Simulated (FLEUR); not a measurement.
## TiWC$_{2}$: 5 runs along one coordinate

System: TiWC$_{2}$ (R-3m, 4 atoms in the cell).
Method: Kohn-Sham DFT of a periodic cell, LDA, all-electron, no spin polarisation (FLEUR MaX-R8.1 (later development tree)).

The 5 runs differ only in the geometry, by an even scaling of the cell at fixed fractional positions. The structure derives from a Materials Project entry.

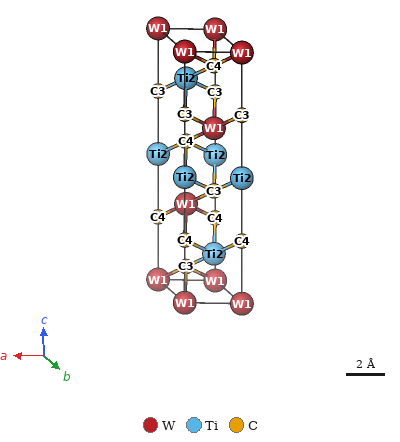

Figure 1. The structure of run 3 (ball-and-stick view of the cell 3 times as large as that of the calculation, set on its symmetry axes, seen at an oblique angle; atoms are numbered from 1 in the order of the input). An atom can appear more than once, as a periodic image.

**Input of run 3**
```
<?xml version="1.0" encoding="UTF-8" standalone="no"?>
<fleurInput fleurInputVersion="0.39">
   <comment>
      TiWC2                                                                                               
   </comment>
   <calculationSetup>
      <cutoffs Kmax="4.69" Gmax="14.5" GmaxXC="14.5" numbands="0"/>
      <scfLoop itmax="60" minDistance="0.00001" maxIterBroyd="15" imix="Anderson" alpha="0.05" precondParam="0.0" spinf="2.0" sdNocoIR="T"/>
      <coreElectrons ctail="T" frcor="F" kcrel="0" coretail_lmax="0"/>
      <xcFunctional name="vwn" relativisticCorrections="F"/>
      <magnetism jspins="1"/>
      <soc l_soc="F" theta="0.0" phi="0.0" spav="F"/>
      <expertModes spex="0" secvar="F"/>
      <geometryOptimization l_f="F" forcealpha="1.0" forcemix="BFGS" epsdisp="0.00001" epsforce="0.00001"/>
      <ldaU l_linMix="F" mixParam="0.05" spinf="1.0"/>
   </calculationSetup>
   <cell>
      <bzIntegration valenceElectrons="48.0" mode="hist" fermiSmearingEnergy="0.00183747">
         <kPointListSelection listName="default-1"/>
         <!-- k-points included here -->
         <xi:include xmlns:xi="http://www.w3.org/2001/XInclude" href="kpts.xml"> </xi:include>
      </bzIntegration>
      <!-- symmetry operations included here -->
      <xi:include xmlns:xi="http://www.w3.org/2001/XInclude" href="sym.xml"> </xi:include>
      <bulkLattice scale="1.0000000000">
         <bravaisMatrix>
            <row-1>    2.8996425833620041     1.6741094259826461     9.5535171344666043</row-1>
            <row-2>   -2.8996425833620041     1.6741094259826461     9.5535171344666043</row-2>
            <row-3>    0.0000000000000000    -3.3482188521542651     9.5535171344666043</row-3>
         </bravaisMatrix>
      </bulkLattice>
   </cell>
   <atomSpecies>
      <species name="Tungsten (W)" element="W" atomicNumber="74">
         <mtSphere radius="2.11" gridPoints="717" logIncrement="0.018"/>
         <atomicCutoffs lmax="9" lnonsphr="9"/>
         <electronConfig flipSpins="F">
            <coreConfig>(1s1/2) (2s1/2) (2p1/2) (2p3/2) (3s1/2) (3p1/2) (3p3/2) (4s1/2) (3d3/2) (3d5/2) (4p1/2) (4p3/2) (4d3/2) (4d5/2)</coreConfig>
            <valenceConfig>(5s1/2) (5p1/2) (5p3/2) (6s1/2) (4f5/2) (4f7/2) (5d3/2) (5d5/2)</valenceConfig>
            <stateOccupation state="(5d3/2)" spinUp="0.800000" spinDown="0.800000"/>
            <stateOccupation state="(5d5/2)" spinUp="1.200000" spinDown="1.200000"/>
         </electronConfig>
         <energyParameters s="6" p="6" d="5" f="4"/>
         <lo type="SCLO" l="0" n="5" eDeriv="0"/>
         <lo type="SCLO" l="1" n="5" eDeriv="0"/>
         <lo type="SCLO" l="2" n="5" eDeriv="2"/>
         <lo type="SCLO" l="3" n="4" eDeriv="2"/>
      </species>
      <species name="Titanium (Ti)" element="Ti" atomicNumber="22">
         <mtSphere radius="2.09" gridPoints="711" logIncrement="0.017"/>
         <atomicCutoffs lmax="9" lnonsphr="9"/>
         <electronConfig flipSpins="F">
            <coreConfig>(1s1/2) (2s1/2) (2p1/2) (2p3/2)</coreConfig>
            <valenceConfig>(3s1/2) (3p1/2) (3p3/2) (4s1/2) (3d3/2) (3d5/2)</valenceConfig>
            <stateOccupation state="(3d3/2)" spinUp="0.400000" spinDown="0.400000"/>
            <stateOccupation state="(3d5/2)" spinUp="0.600000" spinDown="0.600000"/>
         </electronConfig>
         <energyParameters s="4" p="4" d="3" f="4"/>
         <lo type="SCLO" l="0" n="3" eDeriv="0"/>
         <lo type="SCLO" l="1" n="3" eDeriv="0"/>
         <lo type="SCLO" l="1" n="3" eDeriv="1"/>
         <lo type="SCLO" l="2" n="3" eDeriv="2"/>
         <lo type="SCLO" l="3" n="4" eDeriv="2"/>
      </species>
      <species name="Carbon (C)" element="C" atomicNumber="6">
         <mtSphere radius="1.6" gridPoints="547" logIncrement="0.019"/>
         <atomicCutoffs lmax="8" lnonsphr="8"/>
         <electronConfig flipSpins="F">
            <coreConfig>(1s1/2)</coreConfig>
            <valenceConfig>(2s1/2) (2p1/2) (2p3/2)</valenceConfig>
            <stateOccupation state="(2p1/2)" spinUp="0.333333" spinDown="0.333333"/>
            <stateOccupation state="(2p3/2)" spinUp="0.666667" spinDown="0.666667"/>
         </electronConfig>
         <energyParameters s="2" p="2" d="3" f="4"/>
         <lo type="SCLO" l="0" n="2" eDeriv="2"/>
         <lo type="SCLO" l="1" n="2" eDeriv="2"/>
         <lo type="SCLO" l="2" n="3" eDeriv="2"/>
      </species>
   </atomSpecies>
   <atomGroups>
      <atomGroup species="Tungsten (W)">
         <relPos label="                   1">.0000000000 .0000000000 .0000000000</relPos>
         <force calculate="T" relaxXYZ="TTT"/>
      </atomGroup>
      <atomGroup species="Titanium (Ti)">
         <relPos label="                   2">1.000/2.000 1.000/2.000 1.000/2.000</relPos>
         <force calculate="T" relaxXYZ="TTT"/>
      </atomGroup>
      <atomGroup species="Carbon (C)">
         <relPos label="                   3">-.2493720000 -.2493720000 -.2493720000</relPos>
         <relPos label="                   4">.2493720000 .2493720000 .2493720000</relPos>
         <force calculate="T" relaxXYZ="TTT"/>
      </atomGroup>
   </atomGroups>
   <output dos="F" band="F" slice="F">
      <checks vchk="F" cdinf="F"/>
      <bandDOS minEnergy="-.5*Htr" maxEnergy="0.5*Htr" sigma="0.015" storeEVData="T"/>
      <vacuumDOS vacdos="F" integ="F" star="F" nstars="0" locx1="0.0" locy1="0.0" locx2="0.0" locy2="0.0" nstm="0" tworkf="0.0"/>
      <unfoldingBand unfoldBand="F" supercellX="1" supercellY="1" supercellZ="1"/>
      <plotting iplot="0" polar="F">
         <plot TwoD="T" vec1="  1.0  0.0  0.0" vec2="  0.0  1.0  0.0" vec3="  0.0  0.0  1.0" zero="  0.0  0.0  0.0" file="plot"/>
      </plotting>
      <chargeDensitySlicing numkpt="0" minEigenval="0.0" maxEigenval="0.0" nnne="0" pallst="F"/>
      <specialOutput eonly="F"/>
      <moessbauerParams electricFieldGradient="T" isomerShift="T" coreHyperfine="T" valenceHyperfine="T"/>
      <magneticCircularDichroism mcd="F" energyLo="-10.0" energyUp="0.0"/>
   </output>
  <!-- We include the file relax.xml here to enable relaxations (see documentation) -->
  <xi:include xmlns:xi="http://www.w3.org/2001/XInclude" href="relax.xml"> <xi:fallback/> </xi:include>
</fleurInput>
```

Command:
```bash
inpgen -f crystal.txt -profile fastHighL; fleur_MPI
```

Lattice vectors (Å) and fractional positions of run 3:
```
   1.534425    0.885901    5.055504
  -1.534425    0.885901    5.055504
   0.000000   -1.771801    5.055504
W   0.000000  0.000000  0.000000
Ti  0.500000  0.500000  0.500000
C   0.750628  0.750628  0.750628
C   0.249372  0.249372  0.249372
```

Run 2 has the same physical settings and fractional positions; its lattice vectors (Å) are:
```
   1.513687    0.873927    4.987178
  -1.513687    0.873927    4.987178
   0.000000   -1.747855    4.987178
```

**Results, with one run withheld**

| run | volume per atom (Å³) | free energy per atom, from the lowest run given (meV) |
| --- | --- | --- |
| 1 | 9.690 | 0.00 |
| 2 | 9.896 | ? |
| 3 | 10.308 | 22.30 |
| 4 | 10.721 | 75.60 |
| 5 | 10.927 | 111.44 |

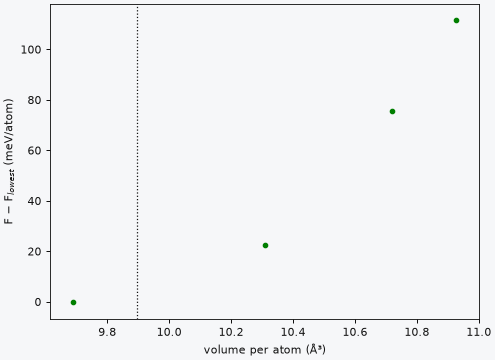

Figure 2. Free energy per atom of the runs given; the dotted line marks run 2.

What should run 2 give?

A quadratic polynomial in V^(−2/3) (the Birch–Murnaghan form), fitted to the 4 runs given, misses them by at most 0.02 meV per atom. With x = V^(−2/3) − 0.20997 Å⁻², it reads F = 31.114 − 8175.5 x + 5.0553e+05 x² (meV per atom). At run 2 it gives −1.32 meV per atom, and the run itself gives −1.40. The fit has its minimum at 9.821 Å³ per atom, where V d²F/dV² gives 349 GPa. Cell shape and fractional positions are held, so this is the stiffness under even scaling; the relaxed bulk modulus wasn't computed.

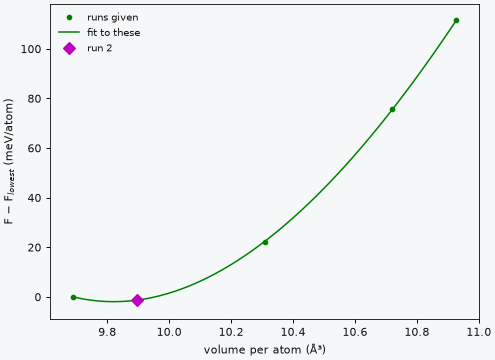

Figure 3. The fit and the withheld run.

**Output (run 2)**
```
Welcome to FLEUR        (www.flapw.de)
      MaX-Release 8.1          (www.max-centre.eu)

 ========== k-point set info ==========
 Selected k-point list: default-1
 k-point list type: mesh
 10 x 10 x 10
 Number of k points: 116

 ------------Calculation Setup---------------------------
 Number of MPI-tasks      :            1
 Number of PE/node        :            1
 Number of OMP-threads    :            1
 Most efficient MPI parallelization for:
           1           2           4          29          58         116
 Additional eigenvalue parallelization possible
 Number of basis functions:          629
 Approximate size of matrices (H+S) per k-point:         0.006 GB
 --------------------------------------------------------

 Iteration:     1   Distance:      28.40124436 me/bohr^3

 Iteration:     2   Distance:      23.63648003 me/bohr^3

 Iteration:     3   Distance:       7.82276739 me/bohr^3

 Iteration:     4   Distance:       7.09524046 me/bohr^3

 Iteration:     5   Distance:       4.33771521 me/bohr^3

 Iteration:     6   Distance:       2.26846514 me/bohr^3

 Iteration:     7   Distance:       2.44318342 me/bohr^3

 Iteration:     8   Distance:       0.32498657 me/bohr^3

 Iteration:     9   Distance:       0.27362805 me/bohr^3

 Iteration:    10   Distance:       0.06777993 me/bohr^3

 Iteration:    11   Distance:       0.16502065 me/bohr^3

 Iteration:    12   Distance:       0.01553110 me/bohr^3

 Iteration:    13   Distance:       0.00398288 me/bohr^3

 Iteration:    14   Distance:       0.00184252 me/bohr^3

 Iteration:    15   Distance:       0.00023022 me/bohr^3

 Iteration:    16   Distance:       0.00020519 me/bohr^3

 Iteration:    17   Distance:       0.00012993 me/bohr^3

 Iteration:    18   Distance:       0.00006220 me/bohr^3

 Iteration:    19   Distance:       0.00002516 me/bohr^3

 Iteration:    20   Distance:       0.00000885 me/bohr^3

 ********************************************************************
 Run finished successfully
 Stop message:
   all done
 ********************************************************************
```

Notes: Spin–orbit coupling is left out, which matters for W.

Timing: 5 timed runs behind this (LDA equation of state; inputs of 4 atoms) needed 4.9 to 6.5 min of wall time each (median 5.4 min), on one thread of Arm Neoverse V2. The hosts were shared, so the times are rough.
